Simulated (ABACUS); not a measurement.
# Band-structure run of Ag (part 1 of 2)

Ag (Fm-3m, 1 atom in the cell), computed with Kohn-Sham DFT of a periodic cell, PBE, spin-orbit coupling, PseudoDojo NC FR 0.4 PBE stringent, no spin polarisation (ABACUS 3.10.1).

The structure derives from an entry of the Crystallography Open Database. It belongs to a series of runs on one base structure; here: bands on the converged density.

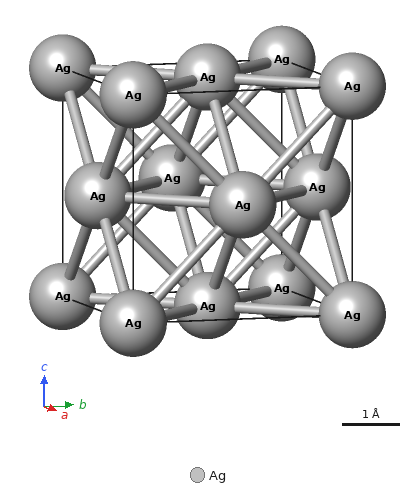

The input geometry (ball-and-stick view of the cell 4 times as large as that of the calculation, set on its symmetry axes, seen slightly off an axis). Near neighbours in the crystal (not all of them lie inside the picture): Ag has 12 Ag at 2.89 Å.

### Input
```
INPUT_PARAMETERS
suffix              Ag
calculation         nscf
basis_type          lcao
pseudo_dir          ./
orbital_dir         ./
symmetry            -1
dft_functional      pbe
ecutwfc             100.0
pseudo_rcut         10
nspin               4
nbands              40
ks_solver           scalapack_gvx
smearing_method     fd
smearing_sigma      0.00367493
scf_thr             1e-07
scf_nmax            100
mixing_type         broyden
mixing_beta         0.4
noncolin            0
lspinorb            1
init_chg            file
out_band            1
```

### File STRU
```
ATOMIC_SPECIES
Ag 107.8682 Ag.upf

NUMERICAL_ORBITAL
Ag_confined-atom_7au_3s2p2d1f.orb

LATTICE_CONSTANT
1.8897261246

LATTICE_VECTORS
0.0000000000 2.0427500000 2.0427500000
2.0427500000 0.0000000000 2.0427500000
2.0427500000 2.0427500000 0.0000000000

ATOMIC_POSITIONS
Direct

Ag
0.0
1
0.0000000000 0.0000000000 0.0000000000 1 1 1
```

### File KPT
```
K_POINTS
12
Line
0.00000000 0.00000000 0.00000000 10 // G
0.50000000 0.00000000 0.50000000 10 // X
0.50000000 0.25000000 0.75000000 10 // W
0.37500000 0.37500000 0.75000000 10 // K
0.00000000 0.00000000 0.00000000 10 // G
0.50000000 0.50000000 0.50000000 10 // L
0.62500000 0.25000000 0.62500000 10 // U
0.50000000 0.25000000 0.75000000 10 // W
0.50000000 0.50000000 0.50000000 10 // L
0.37500000 0.37500000 0.75000000 1 // K
0.62500000 0.25000000 0.62500000 10 // U
0.50000000 0.00000000 0.50000000 1 // X
```

Run as:
```bash
OMP_NUM_THREADS=1 mpirun -np 4 abacus > log
```

### What the program printed
```
ABACUS v3.10.1

               Atomic-orbital Based Ab-initio Computation at UStc

 ------------------------------------------------------------------------------------

 READING GENERAL INFORMATION
                           global_out_dir = OUT.Ag/
                           global_in_card = INPUT
                               pseudo_dir = ./
                              orbital_dir = ./
                                    DSIZE = 4
                                    GSIZE = 1

 READING UNITCELL INFORMATION
                                    ntype = 1
                  lattice constant (Bohr) = 1.88973
              lattice constant (Angstrom) = 1

 READING ATOM TYPE 1
                               atom label = Ag
                      L=0, number of zeta = 3
                      L=1, number of zeta = 2
                      L=2, number of zeta = 2
                      L=3, number of zeta = 1
             number of atom for this type = 1
               magnetization of element 1 = [ 0, 0, 0 ]

                        TOTAL ATOM NUMBER = 1
DIRECT COORDINATES
    atom                   x                   y                   z     mag                  vx                  vy                  vz
taud_Ag1            0.0000000000        0.0000000000        0.0000000000  0.0000        0.0000000000        0.0000000000        0.0000000000

                          Volume (Bohr^3) = 115.046
                             Volume (A^3) = 17.0481

 Lattice vectors: (Cartesian coordinate: in unit of a_0)
                   +0            +2.04275            +2.04275
             +2.04275                  +0            +2.04275
             +2.04275            +2.04275                  +0
 Reciprocal vectors: (Cartesian coordinate: in unit of 2 pi/a_0)
            -0.244768           +0.244768           +0.244768
            +0.244768           -0.244768           +0.244768
            +0.244768           +0.244768           -0.244768
 The esolver type has been set to : ksdft_lcao

                PAO radial cut off (Bohr) = 10

 Read in pseudopotential file is Ag.upf
                     pseudopotential type = NC
          exchange-correlation functional = PBE
                 nonlocal core correction = 1
                        valence electrons = 19
                                     lmax = 2
                           number of zeta = 6
                     number of projectors = 10
                           L of projector = 0
                           L of projector = 0
                           L of projector = 1
                           L of projector = 1
                           L of projector = 1
                           L of projector = 1
                           L of projector = 2
                           L of projector = 2
                           L of projector = 2
                           L of projector = 2
     initial pseudo atomic orbital number = 20

 SETUP THE ELECTRONS NUMBER
            electron number of element Ag = 19
      total electron number of element Ag = 19
            AUTOSET number of electrons:  = 19
                           occupied bands = 19
                                   NLOCAL = 52
                                   NBANDS = 40
                                   NBANDS = 40
                                   NLOCAL = 52

%%%%%%%%%%%%%%%%%%%%%%%%%%%%%%%%%%%%%%%%%%%%%%%%%%%%%%%%%%%%%%%%%%%%%%%%%%%%%%%%%%%%%%%%%%%%%%%%%%%%%%%%%%
 Warning: the number of valence electrons in pseudopotential > 11 for Ag: [Kr] 4d10 5s1
 Pseudopotentials with additional electrons can yield (more) accurate outcomes, but may be less efficient.
 If you're confident that your chosen pseudopotential is appropriate, you can safely ignore this warning.
%%%%%%%%%%%%%%%%%%%%%%%%%%%%%%%%%%%%%%%%%%%%%%%%%%%%%%%%%%%%%%%%%%%%%%%%%%%%%%%%%%%%%%%%%%%%%%%%%%%%%%%%%%

 SETUP THE PLANE WAVE BASIS
 energy cutoff for charge/potential (unit:Ry) = 400
            fft grid for charge/potential = [ 36, 36, 36 ]
                        fft grid division = [ 3, 3, 3 ]
        big fft grid for charge/potential = [ 12, 12, 12 ]
                                     nbxx = 432
                                     nrxx = 11664

 SETUP PLANE WAVES FOR CHARGE/POTENTIAL
                    number of plane waves = 15593
                         number of sticks = 823

 PARALLEL PW FOR CHARGE/POTENTIAL
     PROC   COLUMNS(POT)             PW
        1            206           3899
        2            206           3899
        3            206           3899
        4            205           3896
 --------------- sum -------------------
        4            823          15593
                            number of |g| = 203
                                  max |g| = 36.1266
                                  min |g| = 0.179734

----------- Double Check Mixing Parameters Begin ------------
mixing_type: broyden
mixing_beta: 0.4
mixing_gg0: 1
mixing_gg0_min: 0.1
mixing_beta_mag: 1.6
mixing_gg0_mag: 0
mixing_ndim: 8
----------- Double Check Mixing Parameters End ------------

 SETUP K-POINTS
                                    nspin = 4
                                   nkstot = 102
K-POINTS DIRECT COORDINATES
 KPOINTS    DIRECT_X    DIRECT_Y    DIRECT_Z  WEIGHT
       1  0.00000000  0.00000000  0.00000000  1.0000
       2  0.05000000  0.00000000  0.05000000  1.0000
       3  0.10000000  0.00000000  0.10000000  1.0000
       4  0.15000000  0.00000000  0.15000000  1.0000
       5  0.20000000  0.00000000  0.20000000  1.0000
       6  0.25000000  0.00000000  0.25000000  1.0000
       7  0.30000000  0.00000000  0.30000000  1.0000
       8  0.35000000  0.00000000  0.35000000  1.0000
       9  0.40000000  0.00000000  0.40000000  1.0000
      10  0.45000000  0.00000000  0.45000000  1.0000
      11  0.50000000  0.00000000  0.50000000  1.0000
      12  0.50000000  0.02500000  0.52500000  1.0000
      13  0.50000000  0.05000000  0.55000000  1.0000
      14  0.50000000  0.07500000  0.57500000  1.0000
      15  0.50000000  0.10000000  0.60000000  1.0000
      16  0.50000000  0.12500000  0.62500000  1.0000
      17  0.50000000  0.15000000  0.65000000  1.0000
      18  0.50000000  0.17500000  0.67500000  1.0000
      19  0.50000000  0.20000000  0.70000000  1.0000
      20  0.50000000  0.22500000  0.72500000  1.0000
      21  0.50000000  0.25000000  0.75000000  1.0000
      22  0.48750000  0.26250000  0.75000000  1.0000
      23  0.47500000  0.27500000  0.75000000  1.0000
      24  0.46250000  0.28750000  0.75000000  1.0000
      25  0.45000000  0.30000000  0.75000000  1.0000
      26  0.43750000  0.31250000  0.75000000  1.0000
      27  0.42500000  0.32500000  0.75000000  1.0000
      28  0.41250000  0.33750000  0.75000000  1.0000
      29  0.40000000  0.35000000  0.75000000  1.0000
      30  0.38750000  0.36250000  0.75000000  1.0000
[... 72 further k points ...]

           k-point number in this process = 102
       minimum distributed K point number = 102

[... K-POINTS CARTESIAN COORDINATES: 102 rows ...]

[... K-POINTS DIRECT COORDINATES: 102 rows ...]

 SETUP PLANE WAVES FOR WAVE FUNCTIONS
     energy cutoff for wavefunc (unit:Ry) = 100
              fft grid for wave functions = [ 36, 36, 36 ]
                    number of plane waves = 2565
                         number of sticks = 253

 PARALLEL PW FOR WAVE FUNCTIONS
     PROC   COLUMNS(POT)             PW
        1             63            641
        2             63            641
        3             63            642
        4             64            641
 --------------- sum -------------------
        4            253           2565

 SET NONLOCAL PSEUDOPOTENTIAL PROJECTORS
 max number of nonlocal projetors among all species is 10

 -------------------------------------------
 NONSELF-CONSISTENT
 -------------------------------------------

 SETUP SEARCHING RADIUS FOR PROGRAM TO SEARCH ADJACENT ATOMS
                  longest orb rcut (Bohr) = 7
   longest nonlocal projector rcut (Bohr) = 1.66
                     search radius (Bohr) = 17.3
              searching radius is (Bohr)) = 17.3
         searching radius unit is (Bohr)) = 1.89
                         PeriodicBoundary = 1
                        Radius(unit:lat0) = 9.17
                                   glayer = [ 5, 5, 5 ]
                             glayer_minus = [ 4, 4, 4 ]

Find the coordinate range of the input atom(unit:lat0).
                                  min_tau = [ -16.3, -16.3, -16.3 ]
                                  max_tau = [ 16.3, 16.3, 16.3 ]
                                BoxNumber = [ 9, 9, 9 ]

 SETUP EXTENDED REAL SPACE GRID FOR GRID INTEGRATION
                          real space grid = [ 36, 36, 36 ]
                 big cell numbers in grid = [ 12, 12, 12 ]
             meshcell numbers in big cell = [ 3, 3, 3 ]
                        extended fft grid = [ 19, 19, 19 ]
                dimension of extened grid = [ 51, 51, 51 ]
                            UnitCellTotal = 125
              Atom number in sub-FFT-grid = 1
    Local orbitals number in sub-FFT-grid = 52
                                ParaV.nnr = 62868
                                 init_chg = file
 try to read charge from file
 Read in the charge density: OUT.Ag//Ag-CHARGE-DENSITY.restart

 LCAO ALGORITHM --------------- ION=   1  ELEC=   1--------------------------------
[... levels at 102 k points of this process ...]

total magnetism (Bohr mag/cell)	-1.58090e-14	1.28619e-14	2.39101e-14
       absolute magnetism (Bohr mag/cell) = 1.23763e-13

 Density error is 0.00000000000
----------------------------------------------------------
     Energy           Rydberg                 eV
----------------------------------------------------------
 E_KohnSham     -309.8940494655      -4216.3248490243
 E_KS(sigma->0) -309.8940105183      -4216.3243191213
 E_Harris       -309.8940494655      -4216.3248490243
 E_band         -17.0449013066       -231.9077796174
 E_one_elec     -120.0779292880      -1633.7440423578
 E_Hartree      70.9018939004        964.6697560366
 E_xc           -46.3354044376       -630.4255194856
 E_Ewald        -214.3825317460      -2916.8239834116
 E_entropy(-TS) -0.0000778943        -0.0010598059
 E_descf        0.0000000000         0.0000000000
 E_exx          0.0000000000         0.0000000000
 E_Fermi        1.4333507594         19.5017375608
----------------------------------------------------------

 charge density convergence is achieved
 final etot is -4216.3248490 eV
 EFERMI = 19.501737561 eV
```
